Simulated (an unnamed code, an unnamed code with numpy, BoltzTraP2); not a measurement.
**CuCl: deformation potentials from strained cells**

Aim: how do the band edges of CuCl move and split under small strains? The cell was relaxed beforehand at this level; its volume lies 13.0 % under that of the starting entry.

Main program and level: unnamed code; DFT PBEsol, scalar-relativistic, plane waves, PAW.

### 1. The structure

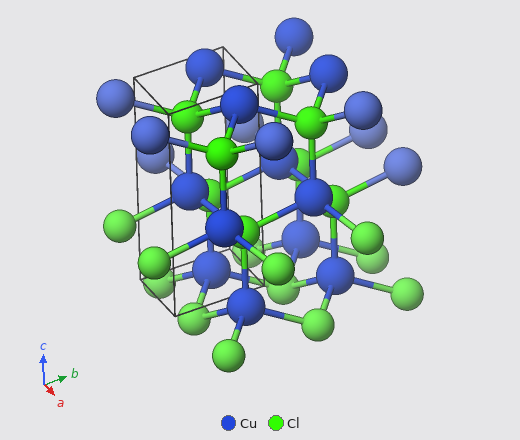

The starting structure, seen slightly off an axis (copper blue, chlorine green). 2×2×1 cells are drawn. Some periodic images of atoms are drawn too.

### 2. Tight relaxation

The runs that follow take small differences, which need a base closer to rest than an ordinary relaxation gives.

Input file input.yaml:

```yaml
crystal:
  lattice:
    - [3.7186026652, 0.0, 0.0]
    - [-1.8593013326, 3.2204043746, 0.0]
    - [0.0, 0.0, 6.1788920098]
  atoms:
    - { symbol: Cu, position: [0.3333333333, 0.6666666667, 0.0084485705] }
    - { symbol: Cu, position: [0.6666666667, 0.3333333333, 0.5084485705] }
    - { symbol: Cl, position: [0.3333333333, 0.6666666667, 0.3765514295] }
    - { symbol: Cl, position: [0.6666666667, 0.3333333333, 0.8765514295] }
kpoints:
  mp_grid: { grid: [12, 12, 6] }
hamiltonian:
  xc: pbesol
scf:
  occupations: { method: fixed }
output:
  forces: true
  stress: true
  eigenvalues: true
relax:
  adjacent_minimum: "off"
  f_tol: 0.001
  max_steps: 60
  cell: { stress_tol: 0.01 }
```

Launch:

```console
> dft run input.yaml --threads 2 --pin off --max-ram 5120MiB --backend cpu --events-out ev --progress --plain --runs-dir out
```

Numbers of over 12 decimals in the logs are rounded to 6 here.

Log:

```text
Engine: dft, x86_64-unknown-linux-gnu
Pseudopotentials: kind: paw
Pseudopotential: Cu, paw, valence charge 19, recommended cutoff 420 eV (normal), Cu.paw
Pseudopotential: Cl, paw, valence charge 7, recommended cutoff 420 eV (normal), Cl.paw
Functional definition: PBEsol
  exchange = pbesol_x
  correlation = pbesol_c
Crystal: 4 atoms, lattice volume = 73.995 Å³
[...]
cell:  # Å, volume = 73.9751 Å³
    - [3.716489, 0.0, 0]
    - [-1.858244, 3.218574, 0]
    - [0, 0, 6.184281]
  atoms:
    - { symbol: Cu, position: [0.333333, 0.666667, 0.00874314] }
    - { symbol: Cu, position: [0.666667, 0.333333, 0.508743] }
    - { symbol: Cl, position: [0.333333, 0.666667, 0.376257] }
    - { symbol: Cl, position: [0.666667, 0.333333, 0.876257] }
[key lines of the parts left out:]
SCF converged after 6 iterations
Free energy (F): -15300.628661 eV
Fermi energy:    8.166428 eV
P = ⅓ Tr σ = -0.0001 GPa (-0.001 kbar)
```

The job ended after 22 s (2 threads of Intel Xeon 6975P-C (Granite Rapids), shared host; peak memory 0.49 GiB).

Little changed from the start: no atom moved by 0.005 Å and no cell edge by 0.1 %.

Numbers from this step:

```
free energy                         : -15300.6287 eV
pressure                            : -6.24e-5 GPa
energy per atom                     : -3825.1572 eV
volume per atom                     : 18.49 Å³
VBM k                               : 0, 0, 0
CBM k                               : 0, 0, 0
gap on the ground-state mesh        : 0.5966 eV
direct gap on the ground-state mesh : 0.5966 eV
```

### 3. Curvature at the band edges

Central differences along 13 directions give the curvature at each extremum. Two step lengths are used, which the caption names.

Input file input.yaml:

```yaml
crystal:
  lattice:
    - [3.7164885804, 0.0, 0.0]
    - [-1.8582442902, 3.2185735235, 0.0]
    - [0.0, 0.0, 6.1842805931]
  atoms:
    - { symbol: Cu, position: [0.3333333333, 0.6666666667, 0.0087431436] }
    - { symbol: Cu, position: [0.6666666667, 0.3333333333, 0.5087431436] }
    - { symbol: Cl, position: [0.3333333333, 0.6666666667, 0.3762568564] }
    - { symbol: Cl, position: [0.6666666667, 0.3333333333, 0.8762568564] }
kpoints:
  mp_grid: { grid: [12, 12, 6] }
hamiltonian:
  xc: pbesol
scf:
  occupations: { method: gaussian, width: 0.01 }
  n_extra_bands: 10
output:
  eigenvalues: true
  eigenstates:
    kpoints:
      - [0.0, 0.0, 0.0]
      - [0.00473198, -0.00236599, 0.0]
      - [0.0, 0.004098015, 0.0]
      - [0.0, 0.0, 0.007874071]
      - [0.003346015, 0.001224727, 0.0]
      - [0.003346015, -0.004570742, 0.0]
      - [0.003346015, -0.001673008, 0.005567809]
      - [0.003346015, -0.001673008, -0.005567809]
      [... 98 more points cut here ...]
checkpoint:
  read: start.run
  write: ck
  compress: false
  write_wavefunctions: false
  write_every: 100000
```

Log:

```text
Warning: checkpoint.read: basis.xc_grid differs: saved 2, current 1 (points along each axis for each point of the dense box; where the key is left out runs that use forces, runs that use the stress, dielectric runs by a finite field, finite-displacement phonons, runs of phonons.displacement_patterns under a GGA or a meta-GGA, phonons by method: dfpt, dielectric runs by the response, runs on support functions, runs on [...]
[...]
--- Band table (eV; the first three rows and the last of 76) ---
  k-point 0: bands = [... 22 lower, 7.4736, 8.1036, 8.1664, 8.1664, 8.7630, 11.0557, 14.7170, 14.8238, ... 6 higher]
  k-point 1: bands = [... 22 lower, 7.5112, 7.8521, 8.1132, 8.1132, 9.1755, 11.0308, 14.5031, 14.8458, ... 6 higher]
  k-point 2: bands = [... 22 lower, 7.6223, 7.6223, 7.9720, 7.9720, 9.8950, 10.9073, 14.1266, 14.3752, ... 6 higher]
  k-point 75: bands = [... 22 lower, 6.8317, 6.8317, 7.2272, 7.2272, 12.6103, 12.6103, 13.6706, 13.6706, ... 6 higher]
[key lines of the parts left out:]
SCF converged after 3 iterations
Free energy (F): -15300.628664 eV
Fermi energy:    8.464778 eV
```

The job ended after 7.6 s (2 threads; peak memory 0.47 GiB).

Numbers from this step:

```
gap                             : 0.5966 eV
least direct gap at the extrema : 0.5966 eV
```

Principal masses from central differences at 0.008 and 0.03 1/Å; none where several bands meet, where no mass tensor could be fitted or where the gap at the point is too small for a parabola. Band extrema:

```csv
band,point,k1,k2,k3,valleys in the zone,degeneracy,E - E_VBM (eV),direct gap there (eV),m1 (m_e),m2 (m_e),m3 (m_e),DOS mass of one valley (m_e),conductivity mass (m_e),non-parabolicity (1/eV)
conduction,Γ,0,0,0,1,1,0.5966,0.5966,0.19,0.22,0.22,0.209,0.209,-
valence,Γ,0,0,0,1,2,0,0.5966,-,-,-,-,-,-
```

The refined gap is 0.597 eV, within a few meV of the value on the ground-state mesh.

### 4. Strained cell: uniform, +0.5 %

Uniform scaling of the cell gives the volume potentials and the stiffness against it.

The cell differs from the one that the last finished run ended in (a 3.716 → 3.735 Å, b 3.716 → 3.735 Å, c 6.184 → 6.215 Å).

Input file input.yaml:

```yaml
crystal:
  lattice:
    - [3.7350710233, 0.0, 0.0]
    - [-1.8675355116, 3.2346663911, 0.0]
    - [0.0, 0.0, 6.2152019961]
  atoms:
    - { symbol: Cu, position: [0.3333333333, 0.6666666667, 0.0087431436] }
    - { symbol: Cu, position: [0.6666666667, 0.3333333333, 0.5087431436] }
    - { symbol: Cl, position: [0.3333333333, 0.6666666667, 0.3762568564] }
    - { symbol: Cl, position: [0.6666666667, 0.3333333333, 0.8762568564] }
kpoints:
  mp_grid: { grid: [9, 9, 6] }
hamiltonian:
  xc: pbesol
scf:
  occupations: { method: gaussian, width: 0.01 }
  n_extra_bands: 8
output:
  forces: true
  stress: true
  eigenvalues: true
  eigenstates: { kpoints: [[0.0, 0.0, 0.0], [0.0, 0.0, 0.0]] }
  write_potential: true
  volumetric_format: npy
relax:
  adjacent_minimum: "off"
  f_tol: 0.002
  max_steps: 30
```

Log:

```text
[...]
--- Relaxed structure (2 steps of the walk, 2 accepted, 0 SCFs on fresh bases) ---
  F+E_penalty+E_count = -15300.62542732 eV   max|allowed force component| = 8.358e-4 eV/Å
  atoms:
    - { symbol: Cu, position: [0.333333, 0.666667, 0.0087431436] }
    - { symbol: Cu, position: [0.666667, 0.333333, 0.508743] }
    - { symbol: Cl, position: [0.333333, 0.666667, 0.376257] }
    - { symbol: Cl, position: [0.666667, 0.333333, 0.8762568564] }
[key lines of the parts left out:]
SCF converged after 4 iterations
Free energy (F): -15300.625427 eV
Fermi energy:    8.237249 eV
P = ⅓ Tr σ = -0.8999 GPa (-8.999 kbar)
```

Elapsed: 5.5 s, on 2 threads; peak memory 0.45 GiB; 11 s of CPU time.

Hardly anything moved in the relaxation; the energy changed by under 0.2 meV an atom.

From the run's Fermi level; bands 1 to 26 are filled. Levels at the listed points:

```csv
k1,k2,k3,band 24 (eV),band 25 (eV),band 26 (eV),band 27 (eV),band 28 (eV),band 29 (eV)
0,0,0,-0.3426,-0.2825,-0.2825,0.2824,2.581,6.276
0,0,0,-0.3426,-0.2825,-0.2825,0.2824,2.581,6.276
```

The pressure is -0.90 GPa.

### 5. Strained cell: uniform, -0.5 %

The opposite sign, so that central differences cancel the even orders.

The cell differs from the one that the last finished run ended in (a 3.735 → 3.698 Å, b 3.735 → 3.698 Å, c 6.215 → 6.153 Å).

Edit input.yaml of step 4 so:

```diff
@@ -2,5 +2,5 @@
   lattice:
-    - [3.7350710233, 0.0, 0.0]
-    - [-1.8675355116, 3.2346663911, 0.0]
-    - [0.0, 0.0, 6.2152019961]
+    - [3.6979061375, 0.0, 0.0]
+    - [-1.8489530687, 3.2024806559, 0.0]
+    - [0.0, 0.0, 6.1533591901]
   atoms:
```

Log:

```text
[...]
Crystal: 4 atoms, lattice volume = 72.871 Å³
Basis set: ecut = 420 eV, 1401 PW (Γ), exchange–correlation on 50×50×90 points (8 copies of the dense FFT grid, shifted against one another)
Bands: 34, of which v1, the nominal top of the filled ones, is band 26 counted from 1 (25 counted from 0)
Symmetry: 12 space group operations
[...]
--- Relaxed structure (2 steps of the walk, 2 accepted, 0 SCFs on fresh bases) ---
  F+E_penalty+E_count = -15300.62529616 eV   max|allowed force component| = 1.047e-3 eV/Å
  atoms:
    - { symbol: Cu, position: [0.333333, 0.666667, 0.0087431436] }
    - { symbol: Cu, position: [0.666667, 0.333333, 0.508743] }
    - { symbol: Cl, position: [0.333333, 0.666667, 0.376257] }
    - { symbol: Cl, position: [0.666667, 0.333333, 0.876257] }
[key lines of the parts left out:]
SCF converged after 4 iterations
Free energy (F): -15300.625296 eV
Fermi energy:    8.697596 eV
P = ⅓ Tr σ = 0.9758 GPa (9.758 kbar)
```

The job ended after 5.2 s (2 threads; peak memory 0.45 GiB).

No atom moved by 0.005 Å in the relaxation.

From the run's Fermi level; bands 1 to 26 are filled. Levels at the listed points:

```csv
k1,k2,k3,band 24 (eV),band 25 (eV),band 26 (eV),band 27 (eV),band 28 (eV),band 29 (eV)
0,0,0,-0.3805,-0.3147,-0.3147,0.3146,2.6,6.227
0,0,0,-0.3805,-0.3147,-0.3147,0.3146,2.6,6.227
```

The pressure is 0.98 GPa.

### 6. Strained cell: along x, +0.5 %

A stretch along x gives the potentials and stresses for that axis.

The cell differs from the one that the last finished run ended in (a 3.698 → 3.735 Å, b 3.698 → 3.721 Å, c 6.153 → 6.184 Å).

Edit input.yaml of step 5 so:

```diff
@@ -2,5 +2,5 @@
   lattice:
-    - [3.6979061375, 0.0, 0.0]
-    - [-1.8489530687, 3.2024806559, 0.0]
-    - [0.0, 0.0, 6.1533591901]
+    - [3.7350710233, 0.0, 0.0]
+    - [-1.8675355116, 3.2185735235, 0.0]
+    - [0.0, 0.0, 6.1842805931]
   atoms:
```

Log:

```text
[...]
Crystal: 4 atoms, lattice volume = 74.345 Å³
Basis set: ecut = 420 eV, 1449 PW (Γ), exchange–correlation on 50×50×90 points (8 copies of the dense FFT grid, shifted against one another)
Bands: 34, of which v1, the nominal top of the filled ones, is band 26 counted from 1 (25 counted from 0)
Symmetry: 4 space group operations
[...]
--- Relaxed structure (5 steps of the walk, 5 accepted, 0 SCFs on fresh bases) ---
  F+E_penalty+E_count = -15300.62817310 eV   max|allowed force component| = 5.125e-4 eV/Å
  atoms:
    - { symbol: Cu, position: [0.332949, 0.665899, 0.00833518] }
    - { symbol: Cu, position: [0.667051, 0.334101, 0.508335] }
    - { symbol: Cl, position: [0.332717, 0.665435, 0.376665] }
    - { symbol: Cl, position: [0.667283, 0.334565, 0.876665] }
[key lines of the parts left out:]
SCF converged after 6 iterations
Free energy (F): -15300.628173 eV
Fermi energy:    8.390642 eV
P = ⅓ Tr σ = -0.2973 GPa (-2.973 kbar)
```

Wall time 26 s (2 threads); peak memory 0.53 GiB; 52 s of CPU time.

No atom moved by 0.005 Å in the relaxation.

From the run's Fermi level; bands 1 to 26 are filled. Levels at the listed points:

```csv
k1,k2,k3,band 24 (eV),band 25 (eV),band 26 (eV),band 27 (eV),band 28 (eV),band 29 (eV)
0,0,0,-0.3587,-0.2931,-0.2924,0.2924,2.569,6.283
0,0,0,-0.3587,-0.2931,-0.2924,0.2924,2.569,6.283
```

### 7. Strained cell: along x, -0.5 %

The same strain reversed: the difference of the two runs gives the linear term.

The cell differs from the one that the last finished run ended in (a 3.735 → 3.698 Å, b 3.721 → 3.712 Å, γ 120.1 → 119.9°).

Edit input.yaml of step 6 so:

```diff
@@ -2,4 +2,4 @@
   lattice:
-    - [3.7350710233, 0.0, 0.0]
-    - [-1.8675355116, 3.2185735235, 0.0]
+    - [3.6979061375, 0.0, 0.0]
+    - [-1.8489530687, 3.2185735235, 0.0]
     - [0.0, 0.0, 6.1842805931]
```

Log:

```text
[...]
Crystal: 4 atoms, lattice volume = 73.605 Å³
Basis set: ecut = 420 eV, 1417 PW (Γ), exchange–correlation on 50×50×90 points (8 copies of the dense FFT grid, shifted against one another)
Bands: 34, of which v1, the nominal top of the filled ones, is band 26 counted from 1 (25 counted from 0)
Symmetry: 4 space group operations
[...]
--- Relaxed structure (3 steps of the walk, 3 accepted, 0 SCFs on fresh bases) ---
  F+E_penalty+E_count = -15300.62818464 eV   max|allowed force component| = 6.130e-4 eV/Å
  atoms:
    - { symbol: Cu, position: [0.333694, 0.667387, 0.0091509] }
    - { symbol: Cu, position: [0.666306, 0.332613, 0.509151] }
    - { symbol: Cl, position: [0.333952, 0.667905, 0.375849] }
    - { symbol: Cl, position: [0.666048, 0.332095, 0.875849] }
[key lines of the parts left out:]
SCF converged after 6 iterations
Free energy (F): -15300.628185 eV
Fermi energy:    8.539826 eV
P = ⅓ Tr σ = 0.3035 GPa (3.035 kbar)
```

Run time: 15 s. Hardware: 2 threads; peak memory 0.53 GiB.

No atom moved by 0.005 Å in the relaxation.

From the run's Fermi level; bands 1 to 26 are filled. Levels at the listed points:

```csv
k1,k2,k3,band 24 (eV),band 25 (eV),band 26 (eV),band 27 (eV),band 28 (eV),band 29 (eV)
0,0,0,-0.364,-0.3046,-0.304,0.304,2.613,6.221
0,0,0,-0.364,-0.3046,-0.304,0.304,2.613,6.221
```

### 8. Strained cell: along z, +0.5 %

A stretch along z gives the potentials and stresses for that axis.

The cell differs from the one that the last finished run ended in (a 3.698 → 3.716 Å, c 6.184 → 6.215 Å; other edges change by under 0.2 %).

Edit input.yaml of step 7 so:

```diff
@@ -2,5 +2,5 @@
   lattice:
-    - [3.6979061375, 0.0, 0.0]
-    - [-1.8489530687, 3.2185735235, 0.0]
-    - [0.0, 0.0, 6.1842805931]
+    - [3.7164885804, 0.0, 0.0]
+    - [-1.8582442902, 3.2185735235, 0.0]
+    - [0.0, 0.0, 6.2152019961]
   atoms:
```

Log:

```text
[...]
Crystal: 4 atoms, lattice volume = 74.345 Å³
Basis set: ecut = 420 eV, 1449 PW (Γ), exchange–correlation on 50×50×90 points (8 copies of the dense FFT grid, shifted against one another)
Bands: 34, of which v1, the nominal top of the filled ones, is band 26 counted from 1 (25 counted from 0)
Symmetry: 12 space group operations
[...]
--- Relaxed structure (4 steps of the walk, 4 accepted, 0 SCFs on fresh bases) ---
  F+E_penalty+E_count = -15300.62805257 eV   max|allowed force component| = 9.728e-4 eV/Å
  atoms:
    - { symbol: Cu, position: [0.333333, 0.666667, 0.00953136] }
    - { symbol: Cu, position: [0.666667, 0.333333, 0.509531] }
    - { symbol: Cl, position: [0.333333, 0.666667, 0.375469] }
    - { symbol: Cl, position: [0.666667, 0.333333, 0.875469] }
[key lines of the parts left out:]
SCF converged after 4 iterations
Free energy (F): -15300.628053 eV
Fermi energy:    8.384286 eV
P = ⅓ Tr σ = -0.3321 GPa (-3.321 kbar)
```

Run time: 9.7 s. Hardware: 2 threads; peak memory 0.46 GiB; 19 s of CPU time.

From the run's Fermi level; bands 1 to 26 are filled. Levels at the listed points:

```csv
k1,k2,k3,band 24 (eV),band 25 (eV),band 26 (eV),band 27 (eV),band 28 (eV),band 29 (eV)
0,0,0,-0.3486,-0.2938,-0.2938,0.2936,2.625,6.216
0,0,0,-0.3486,-0.2938,-0.2938,0.2936,2.625,6.216
```

### 9. Strained cell: along z, -0.5 %

The same strain reversed: the difference of the two runs gives the linear term.

The cell differs from the one that the last finished run ended in (c 6.215 → 6.153 Å).

Edit input.yaml of step 8 so:

```diff
@@ -4,3 +4,3 @@
     - [-1.8582442902, 3.2185735235, 0.0]
-    - [0.0, 0.0, 6.2152019961]
+    - [0.0, 0.0, 6.1533591901]
   atoms:
```

Log:

```text
[...]
Crystal: 4 atoms, lattice volume = 73.605 Å³
Basis set: ecut = 420 eV, 1425 PW (Γ), exchange–correlation on 50×50×90 points (8 copies of the dense FFT grid, shifted against one another)
Bands: 34, of which v1, the nominal top of the filled ones, is band 26 counted from 1 (25 counted from 0)
Symmetry: 12 space group operations
[...]
--- Relaxed structure (4 steps of the walk, 4 accepted, 0 SCFs on fresh bases) ---
  F+E_penalty+E_count = -15300.62805074 eV   max|allowed force component| = 4.955e-4 eV/Å
  atoms:
    - { symbol: Cu, position: [0.333333, 0.666667, 0.00798955] }
    - { symbol: Cu, position: [0.666667, 0.333333, 0.507990] }
    - { symbol: Cl, position: [0.333333, 0.666667, 0.377010] }
    - { symbol: Cl, position: [0.666667, 0.333333, 0.877010] }
[key lines of the parts left out:]
SCF converged after 4 iterations
Free energy (F): -15300.628051 eV
Fermi energy:    8.545946 eV
P = ⅓ Tr σ = 0.3394 GPa (3.394 kbar)
```

The job ended after 9.7 s (2 threads; peak memory 0.46 GiB).

From the run's Fermi level; bands 1 to 26 are filled. Levels at the listed points:

```csv
k1,k2,k3,band 24 (eV),band 25 (eV),band 26 (eV),band 27 (eV),band 28 (eV),band 29 (eV)
0,0,0,-0.3749,-0.3033,-0.3033,0.3032,2.557,6.291
0,0,0,-0.3749,-0.3033,-0.3033,0.3032,2.557,6.291
```

### 10. Deformation potentials

Levels of different cells share no zero. Differences between bands need none; single edges are taken against the potential at the nuclei and a deep semicore band.

This step: DFT PBEsol, scalar-relativistic, plane waves, PAW (unnamed code with numpy post-processing).

This step gave:

```
modulus for uniform scaling (Voigt)     : 62.5 GPa
conduction volume potential             : -5.703 eV, from the deepest semicore band
valence volume potential                : -3.554 eV, from the deepest semicore band
longitudinal constants                  : 73.7, 73.7, 95.5 GPa, along x, y and z of the run's Cartesian frame, ions relaxed
bulk modulus                            : 61.7 GPa
volume deformation potential of the gap : -2.149 eV, dE_gap/dlnV
```

Central differences at +-0.005; hydro per unit volume strain; mean over a degenerate set; potential at the nuclei: smooth potential under a Gaussian of 0.2 Å, mean over atoms; neither reference gives absolute potentials; axial rows are left out, since a level close to the edge can cross it under strain. Deformation, by row:

```csv
strain,band,point,kx (Å⁻¹),ky (Å⁻¹),kz (Å⁻¹),"dE/d(strain), from the electrostatic potential at the nuclei (eV)",the same from the deepest semicore band (eV),lowest branch less the mean (eV),highest branch less the mean (eV)
hydro,conduction,Γ,0,0,0,-5.97,-5.703,-,-
hydro,valence,Γ,0,0,0,-3.821,-3.554,0,0
```

One per cent more volume, by uniform scaling, moves the gap of 0.60 eV by -21 meV.

### 11. Results

```json
{"modulus for uniform scaling (Voigt)": "62.5 GPa", "conduction volume potential": "-5.703 eV, from the deepest semicore band", "valence volume potential": "-3.554 eV, from the deepest semicore band", "longitudinal constants": "73.7, 73.7, 95.5 GPa, along x, y and z of the run's Cartesian frame, ions relaxed", "bulk modulus": "61.7 GPa", "volume deformation potential of the gap": "-2.149 eV, dE_gap/dlnV"}
```

What this shows: The gap changes by -2.15 eV per unit of uniform volume strain; no pressure coefficient is given, since the simple scheme used here fails for monoclinic and triclinic cells, for very soft cells and where levels near the edge can cross. Uniform shrinking of the cell opens the gap. Differences between bands need no reference. Shifts of a single edge depend on the reference, and neither one used here is absolute.

[Launcher and loader lines and one remark on files are left out of these logs.]

[Logs are printed without paths, hosts, clocks, repeated set-up lines and the standing remarks that a program may print on its own settings, such as how far it seeks lower states.]

[Hosts, paths, dates, database ids (printed as entryN), source tags and the programs' standing remarks are cut or masked in the printed files.]
